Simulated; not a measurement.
**C8H14Si: single points with varied inputs**

Aim: run C8H14Si under a spread of inputs, and see what each costs and gives.

Computed with an electronic-structure code, Gaussian basis. Level: the settings change from run to run.

**1. The molecule**

The geometry comes from an earlier relaxation with PBE0-D4 in a triple-zeta def2 set; it is a stationary point, not always the lowest conformer.

23 atoms, charge 0, spin multiplicity 1.

Atoms are counted from 1 here; the program's logs count them from 0.

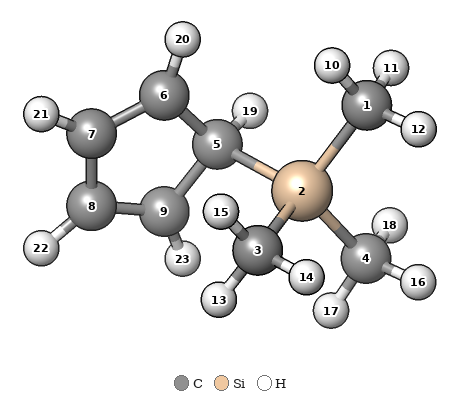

The structure; carbon grey, silicon light orange, hydrogen white; atoms are numbered from 1 in the order of the file.

**2. r2SCAN/def2-mTZVP**

Set apart from the defaults: density fitting with cc-pVTZ-jkfit.

in.yaml

```yaml
crystal:
  periodic: [false, false, false]
  atoms:
    - {symbol: C, position_ang: [0.148032, -1.385760, -2.014612]}
    - {symbol: Si, position_ang: [-0.142010, -0.831394, -0.247947]}
    - {symbol: C, position_ang: [1.416458, -1.029053, 0.760424]}
    - {symbol: C, position_ang: [-1.533580, -1.843527, 0.494783]}
    - {symbol: C, position_ang: [-0.699064, 1.008613, -0.286140]}
    - {symbol: C, position_ang: [0.432821, 1.810755, -0.791015]}
    - {symbol: C, position_ang: [0.936053, 2.547747, 0.225846]}
    - {symbol: C, position_ang: [0.133691, 2.329894, 1.406563]}
    - {symbol: C, position_ang: [-0.859054, 1.459805, 1.110381]}
    - {symbol: H, position_ang: [0.975923, -0.839255, -2.472652]}
    - {symbol: H, position_ang: [-0.740823, -1.232741, -2.632612]}
    - {symbol: H, position_ang: [0.394283, -2.450898, -2.046645]}
    - {symbol: H, position_ang: [1.268999, -0.691632, 1.788079]}
    - {symbol: H, position_ang: [1.710964, -2.082133, 0.786950]}
    - {symbol: H, position_ang: [2.241383, -0.456382, 0.332525]}
    - {symbol: H, position_ang: [-1.293463, -2.909933, 0.458607]}
    - {symbol: H, position_ang: [-1.705817, -1.576749, 1.540253]}
    - {symbol: H, position_ang: [-2.469960, -1.696390, -0.050146]}
    - {symbol: H, position_ang: [-1.604971, 1.008407, -0.901600]}
    - {symbol: H, position_ang: [0.810043, 1.765936, -1.803499]}
    - {symbol: H, position_ang: [1.802275, 3.194415, 0.174381]}
    - {symbol: H, position_ang: [0.309845, 2.789332, 2.370448]}
    - {symbol: H, position_ang: [-1.627228, 1.103844, 1.783130]}
basis:
  gaussian: {orbitals: def2-mTZVP, fitting: {mean_field: cc-pVTZ-jkfit}}
hamiltonian: {xc: {name: r2SCAN}}
output: {forces: true}
```

Command:

```
dft run in.yaml --threads 4 --pin off --events-out ev --progress --plain --max-ram 46080MiB --backend cpu
```

What it wrote, cut to the lines that bear on the results:

```text
Functional definition: r2SCAN
  name "r2SCAN"
  cite "Furness, Kaplan, Ning, Perdew & Sun, J. Phys. Chem. Lett. 11, 8208 (2020) doi:10.1021/acs.jpclett.0c02405"
  cite "Furness, Kaplan, Ning, Perdew & Sun, J. Phys. Chem. Lett. 11, 9248 (2020) doi:10.1021/acs.jpclett.0c03077"
  parent r2scan
[...]
1173 factors; integrals over basis functions are off by at most 1.4e-1 eV
[...]
mean field -16398.75589984 eV, -602.6431638430 hartree, gradient 1.4e-5 eV, S^2 0.000000; 0 other end points of the search recorded, 0 dependent functions left out
[...]
reference -16398.75591633 eV, -602.6431644493 hartree; 38, 38 occupied and 178, 178 virtual orbitals, 1173 factors
Total energy: -16398.75591633 eV, -602.6431644493 hartree
Atom 0 at     0.148032    -1.385760    -2.014612 Å, force    -0.000095     0.002551     0.007169 eV/Å
Atom 1 at    -0.142010    -0.831394    -0.247947 Å, force     0.019335    -0.014652     0.010234 eV/Å
Atom 2 at     1.416458    -1.029053     0.760424 Å, force    -0.007206    -0.013516    -0.007426 eV/Å
Atom 3 at    -1.533580    -1.843527     0.494783 Å, force     0.006192     0.003618    -0.001842 eV/Å
Atom 4 at    -0.699064     1.008613    -0.286140 Å, force    -0.093377    -0.062954    -0.074784 eV/Å
Atom 5 at     0.432821     1.810755    -0.791015 Å, force    -0.002363    -0.034938    -0.261973 eV/Å
Atom 6 at     0.936053     2.547747     0.225846 Å, force     0.129177     0.151778     0.147072 eV/Å
Atom 7 at     0.133691     2.329894     1.406563 Å, force     0.158667     0.160622     0.106664 eV/Å
Atom 8 at    -0.859054     1.459805     1.110381 Å, force    -0.234466    -0.099184     0.075446 eV/Å
Atom 9 at     0.975923    -0.839255    -2.472652 Å, force     0.017762    -0.015196    -0.051919 eV/Å
Atom 10 at    -0.740823    -1.232741    -2.632612 Å, force    -0.004307    -0.013402    -0.059870 eV/Å
Atom 11 at     0.394283    -2.450898    -2.046645 Å, force     0.010474    -0.030347    -0.050257 eV/Å
Atom 12 at     1.268999    -0.691632     1.788079 Å, force     0.043237    -0.000124     0.037222 eV/Å
Atom 13 at     1.710964    -2.082133     0.786950 Å, force     0.051324    -0.022355     0.030806 eV/Å
Atom 14 at     2.241383    -0.456382     0.332525 Å, force     0.050990     0.001787     0.025647 eV/Å
Atom 15 at    -1.293463    -2.909933     0.458607 Å, force    -0.036546    -0.043205     0.019384 eV/Å
Atom 16 at    -1.705817    -1.576749     1.540253 Å, force    -0.037305    -0.030103     0.030352 eV/Å
Atom 17 at    -2.469960    -1.696390    -0.050146 Å, force    -0.053813    -0.026563     0.013684 eV/Å
Atom 18 at    -1.604971     1.008407    -0.901600 Å, force    -0.061545     0.034622    -0.035218 eV/Å
Atom 19 at     0.810043     1.765936    -1.803499 Å, force     0.021649    -0.005088    -0.069971 eV/Å
Atom 20 at     1.802275     3.194415     0.174381 Å, force     0.057297     0.046005     0.005365 eV/Å
Atom 21 at     0.309845     2.789332     2.370448 Å, force     0.019190     0.035723     0.061610 eV/Å
Atom 22 at    -1.627228     1.103844     1.783130 Å, force    -0.054271    -0.025078     0.042606 eV/Å
Dipole moment:    -0.026255    -0.226876    -0.059835 e Å
```

It took 6 s on 4 threads of AMD EPYC 7R13, shared host; peak memory 1.1 GiB.

Largest force 0.266 eV/Å, dipole 1.13 D.

**3. SVWN5/6-31++G****

Set apart from the defaults: a grid of angular degree 47, a point charge of 0.50 e beside it, high accuracy.

Changes to in.yaml since step 2:

```diff
@@ -27,4 +27,4 @@
 basis:
-  gaussian: {orbitals: def2-mTZVP, fitting: {mean_field: cc-pVTZ-jkfit}}
-hamiltonian: {xc: {name: r2SCAN}}
-output: {forces: true}
+  gaussian: {orbitals: "6-31++G**", final_grid: {core_spheres: 20, valence_spheres: 16, degree: 47}, point_charges: [{charge: 0.50, position_ang: [5.563, -0.125, 0.634]}]}
+hamiltonian: {xc: {name: SVWN5}}
+accuracy: high
```

The command is unchanged.

What it wrote:

```text
Functional definition: SVWN5
  name "SVWN5"
  cite "Dirac, Proc. Camb. Phil. Soc. 26, 376 (1930) doi:10.1017/S0305004100016108"
  cite "Slater, Phys. Rev. 81, 385 (1951) doi:10.1103/PhysRev.81.385"
  cite "Vosko, Wilk & Nusair, Can. J. Phys. 58, 1200 (1980) doi:10.1139/p80-159"
  exchange = slater_x
  correlation = vwn5_c
5712 factors; integrals over basis functions are off by at most 1.8e-8 eV
mean field evaluation 1: about -16249.1455 eV, gradient 1.3e2 eV
mean field evaluation 2: about -16116.9418 eV, gradient 2.4e2 eV
mean field evaluation 4: about -16289.9836 eV, gradient 2.4e1 eV
mean field evaluation 8: about -16291.4178 eV, gradient 2.4e-1 eV
mean field evaluation 16: about -16291.4037 eV, gradient 2.7e-4 eV
mean field -16291.40371327 eV, -598.6980437525 hartree, gradient 5.6e-8 eV, S^2 0.000000; 0 other end points of the search recorded, 0 dependent functions left out
reference -16291.40372421 eV, -598.6980441548 hartree; 38, 38 occupied and 221, 221 virtual orbitals, 5712 factors
Total energy: -16291.40372421 eV, -598.6980441548 hartree
```

Run time: 17 s. Hardware: 4 threads of AMD EPYC 7R13, shared host; peak memory 2.4 GiB.

**4. CAM-B3LYP/STO-3G**

Options: a grid of angular degree 23, D4 dispersion, high accuracy.

Changes to in.yaml since step 3:

```diff
@@ -27,4 +27,5 @@
 basis:
-  gaussian: {orbitals: "6-31++G**", final_grid: {core_spheres: 20, valence_spheres: 16, degree: 47}, point_charges: [{charge: 0.50, position_ang: [5.563, -0.125, 0.634]}]}
-hamiltonian: {xc: {name: SVWN5}}
+  gaussian: {orbitals: STO-3G, final_grid: {core_spheres: 8, valence_spheres: 7, degree: 23}}
+hamiltonian: {xc: {name: CAM-B3LYP}, dispersion: d4}
 accuracy: high
+output: {forces: true}
```

The command is unchanged.

What it wrote:

```text
Functional definition: CAM-B3LYP
  name "CAM-B3LYP"
  cite "Yanai, Tew & Handy, Chem. Phys. Lett. 393, 51 (2004) doi:10.1016/j.cplett.2004.06.011"
  cite "Iikura, Tsuneda, Yanai & Hirao, J. Chem. Phys. 115, 3540 (2001) doi:10.1063/1.1383587"
  cite "Becke, Phys. Rev. A 38, 3098 (1988) doi:10.1103/PhysRevA.38.3098"
  cite "Lee, Yang & Parr, Phys. Rev. B 37, 785 (1988) doi:10.1103/PhysRevB.37.785"
  cite "Vosko, Wilk & Nusair, Can. J. Phys. 58, 1200 (1980) doi:10.1139/p80-159"
  parameter alpha = 0.19
  parameter beta = 0.46
  parameter omega = 0.33/bohr
  parameter ac = 0.81
  # Exact exchange under (alpha + beta erf(omega r))/r, Becke's under what is left of 1/r.
  exchange = (1 - alpha - beta)*b88_x + beta*b88_x_sr(omega) + alpha*exact_x + beta*exact_x_lr(omega)
  correlation = (1 - ac)*vwn5_c + ac*lyp_c
1580 factors; integrals over basis functions are off by at most 2.7e-9 eV
500 factors; integrals over basis functions are off by at most 9.5e-10 eV
mean field evaluation 1: about -16202.4090 eV, gradient 1.6e1 eV
mean field evaluation 2: about -16203.1211 eV, gradient 8.3e0 eV
mean field evaluation 4: about -16203.3295 eV, gradient 1.1e0 eV
mean field evaluation 8: about -16203.1504 eV, gradient 2.2e-2 eV
mean field evaluation 16: about -16203.1504 eV, gradient 3.8e-6 eV
mean field -16203.15036047 eV, -595.4547928574 hartree, gradient 2.1e-8 eV, S^2 0.000000; 0 other end points of the search recorded, 0 dependent functions left out
the calculation of the forces begins
reference -16203.15038843 eV, -595.4547938851 hartree; 38, 38 occupied and 25, 25 virtual orbitals, 1580 factors
Total energy: -16203.75570535 eV, -595.4770388715 hartree
Atom 0 at     0.148032    -1.385760    -2.014612 Å, force    -0.003725    -0.000812     0.198614 eV/Å
Atom 1 at    -0.142010    -0.831394    -0.247947 Å, force    -0.224065     0.116807    -0.131208 eV/Å
Atom 2 at     1.416458    -1.029053     0.760424 Å, force    -0.157113    -0.058378    -0.109847 eV/Å
Atom 3 at    -1.533580    -1.843527     0.494783 Å, force     0.178075     0.048322    -0.073795 eV/Å
Atom 4 at    -0.699064     1.008613    -0.286140 Å, force    -0.578802    -1.860042    -0.737639 eV/Å
Atom 5 at     0.432821     1.810755    -0.791015 Å, force     0.750207     0.799236     0.012908 eV/Å
Atom 6 at     0.936053     2.547747     0.225846 Å, force     0.394479     0.007084    -0.910473 eV/Å
Atom 7 at     0.133691     2.329894     1.406563 Å, force    -0.675024    -0.283688     0.669479 eV/Å
Atom 8 at    -0.859054     1.459805     1.110381 Å, force     0.163638     0.638223     0.871549 eV/Å
Atom 9 at     0.975923    -0.839255    -2.472652 Å, force     0.009164     0.016522    -0.023012 eV/Å
Atom 10 at    -0.740823    -1.232741    -2.632612 Å, force    -0.001245     0.017824     0.001189 eV/Å
Atom 11 at     0.394283    -2.450898    -2.046645 Å, force     0.008479    -0.005911    -0.020925 eV/Å
Atom 12 at     1.268999    -0.691632     1.788079 Å, force     0.005731     0.016677     0.053002 eV/Å
Atom 13 at     1.710964    -2.082133     0.786950 Å, force     0.057462     0.019328     0.040581 eV/Å
Atom 14 at     2.241383    -0.456382     0.332525 Å, force     0.047640     0.028271    -0.011295 eV/Å
Atom 15 at    -1.293463    -2.909933     0.458607 Å, force    -0.014510    -0.012186     0.014203 eV/Å
Atom 16 at    -1.705817    -1.576749     1.540253 Å, force    -0.020335     0.008216     0.020844 eV/Å
Atom 17 at    -2.469960    -1.696390    -0.050146 Å, force    -0.002225     0.017757     0.002916 eV/Å
Atom 18 at    -1.604971     1.008407    -0.901600 Å, force    -0.162751     0.224299    -0.069031 eV/Å
Atom 19 at     0.810043     1.765936    -1.803499 Å, force     0.118063    -0.053376    -0.426429 eV/Å
Atom 20 at     1.802275     3.194415     0.174381 Å, force     0.338689     0.277732     0.020001 eV/Å
Atom 21 at     0.309845     2.789332     2.370448 Å, force     0.101251     0.213171     0.369299 eV/Å
Atom 22 at    -1.627228     1.103844     1.783130 Å, force    -0.333083    -0.175076     0.239068 eV/Å
Dipole moment:    -0.030581    -0.279460    -0.072371 e Å
```

It took 3.5 s on 4 threads of AMD EPYC 7R13, shared host; peak memory 1.1 GiB.

Largest force 2.083 eV/Å, dipole 1.39 D.

**5. wB97X/cc-pVDZ**

This run has charge +1, multiplicity 2, atoms shaken by 0.08 Å, the search for lower states set to off.

in.yaml

```yaml
crystal:
  periodic: [false, false, false]
  atoms:
    - {symbol: C, position_ang: [0.094794, -1.428644, -2.069870]}
    - {symbol: Si, position_ang: [-0.069101, -0.826251, -0.242349]}
    - {symbol: C, position_ang: [1.468980, -0.987477, 0.735626]}
    - {symbol: C, position_ang: [-1.620086, -1.750226, 0.372392]}
    - {symbol: C, position_ang: [-0.681049, 0.972550, -0.356886]}
    - {symbol: C, position_ang: [0.483503, 2.010858, -0.888941]}
    - {symbol: C, position_ang: [0.918250, 2.601662, 0.159117]}
    - {symbol: C, position_ang: [0.228555, 2.276243, 1.530676]}
    - {symbol: C, position_ang: [-0.733074, 1.351076, 0.922554]}
    - {symbol: H, position_ang: [0.968232, -0.842544, -2.525650]}
    - {symbol: H, position_ang: [-0.630418, -1.201895, -2.510800]}
    - {symbol: H, position_ang: [0.424996, -2.442528, -1.895376]}
    - {symbol: H, position_ang: [1.277824, -0.650645, 1.772382]}
    - {symbol: H, position_ang: [1.867777, -2.065805, 0.779481]}
    - {symbol: H, position_ang: [2.272888, -0.521880, 0.297048]}
    - {symbol: H, position_ang: [-1.391931, -2.854292, 0.390518]}
    - {symbol: H, position_ang: [-1.747113, -1.653681, 1.398602]}
    - {symbol: H, position_ang: [-2.401429, -1.740665, -0.032956]}
    - {symbol: H, position_ang: [-1.647805, 1.118296, -0.990518]}
    - {symbol: H, position_ang: [0.803331, 1.749194, -1.649269]}
    - {symbol: H, position_ang: [1.809468, 3.290325, 0.291507]}
    - {symbol: H, position_ang: [0.222239, 2.792010, 2.375310]}
    - {symbol: H, position_ang: [-1.711459, 1.019460, 1.844095]}
basis:
  gaussian: {orbitals: cc-pVDZ}
total_charge: 1
magnetization: {spin_polarized: true, initial_magnetization: 1}
hamiltonian: {xc: {name: wB97X}}
scf: {lower_state_search: off}
```

Launched as before.

What it wrote, cut to the lines that bear on the results:

```text
Functional definition: wB97X
  name "wB97X"
  cite "Chai & Head-Gordon, J. Chem. Phys. 128, 084106 (2008) doi:10.1063/1.2834918"
  cite "Becke, J. Chem. Phys. 107, 8554 (1997) doi:10.1063/1.475007"
[...]
  # The coefficients of nought are those of the uniform gas.
[...]
      + exact_x_lr(omega)
[...]
      + integral(e_c_pw_opposite_spin*poly(b97_u_opposite, 1, cos1, cos2, cos3, cos4))
[...]
1839 factors; integrals over basis functions are off by at most 1.3e-3 eV
652 factors; integrals over basis functions are off by at most 5.0e-6 eV
[...]
mean field -16384.30390576 eV, -602.1120628567 hartree, gradient 2.4e-6 eV, S^2 0.771777; 0 other end points of the search recorded, 0 dependent functions left out
reference -16384.30386746 eV, -602.1120614491 hartree; 38, 37 occupied and 162, 163 virtual orbitals, 1839 factors
Total energy: -16384.30386746 eV, -602.1120614491 hartree
Checks for a lower state left out: stability, starts, cluster_reference, orbital_swaps, neighbouring_geometries, increment
```

It took 15 s on 4 threads of AMD EPYC 7R13, shared host; peak memory 1.1 GiB.

⟨S²⟩ 0.772.

**6. B97/def2-mTZVPP**

This run has multiplicity 3.

in.yaml

```yaml
crystal:
  periodic: [false, false, false]
  atoms:
    - {symbol: C, position_ang: [0.148032, -1.385760, -2.014612]}
    - {symbol: Si, position_ang: [-0.142010, -0.831394, -0.247947]}
    - {symbol: C, position_ang: [1.416458, -1.029053, 0.760424]}
    - {symbol: C, position_ang: [-1.533580, -1.843527, 0.494783]}
    - {symbol: C, position_ang: [-0.699064, 1.008613, -0.286140]}
    - {symbol: C, position_ang: [0.432821, 1.810755, -0.791015]}
    - {symbol: C, position_ang: [0.936053, 2.547747, 0.225846]}
    - {symbol: C, position_ang: [0.133691, 2.329894, 1.406563]}
    - {symbol: C, position_ang: [-0.859054, 1.459805, 1.110381]}
    - {symbol: H, position_ang: [0.975923, -0.839255, -2.472652]}
    - {symbol: H, position_ang: [-0.740823, -1.232741, -2.632612]}
    - {symbol: H, position_ang: [0.394283, -2.450898, -2.046645]}
    - {symbol: H, position_ang: [1.268999, -0.691632, 1.788079]}
    - {symbol: H, position_ang: [1.710964, -2.082133, 0.786950]}
    - {symbol: H, position_ang: [2.241383, -0.456382, 0.332525]}
    - {symbol: H, position_ang: [-1.293463, -2.909933, 0.458607]}
    - {symbol: H, position_ang: [-1.705817, -1.576749, 1.540253]}
    - {symbol: H, position_ang: [-2.469960, -1.696390, -0.050146]}
    - {symbol: H, position_ang: [-1.604971, 1.008407, -0.901600]}
    - {symbol: H, position_ang: [0.810043, 1.765936, -1.803499]}
    - {symbol: H, position_ang: [1.802275, 3.194415, 0.174381]}
    - {symbol: H, position_ang: [0.309845, 2.789332, 2.370448]}
    - {symbol: H, position_ang: [-1.627228, 1.103844, 1.783130]}
basis:
  gaussian: {orbitals: def2-mTZVPP}
magnetization: {spin_polarized: true, initial_magnetization: 2}
hamiltonian: {xc: {name: B97}}
```

The command is unchanged.

What it wrote, cut to the lines that bear on the results:

```text
Functional definition: B97
  name "B97"
  cite "Becke, J. Chem. Phys. 107, 8554 (1997) doi:10.1063/1.475007"
[...]
      + integral(e_c_pw_opposite_spin*poly(b97_u_opposite, cos0, cos1, cos2))
2533 factors; their error is unknown
[...]
mean field -16397.93610338 eV, -602.6130368791 hartree, gradient 2.8e-5 eV, S^2 2.006705; 2 other end points of the search recorded, 0 dependent functions left out
reference -16397.93613593 eV, -602.6130380751 hartree; 39, 37 occupied and 210, 212 virtual orbitals, 2533 factors
Total energy: -16397.93613593 eV, -602.6130380751 hartree
```

It took 24 s on 4 threads of AMD EPYC 7R13, shared host; peak memory 1.6 GiB.

⟨S²⟩ 2.007.

(Continued in part 2 of 2.)
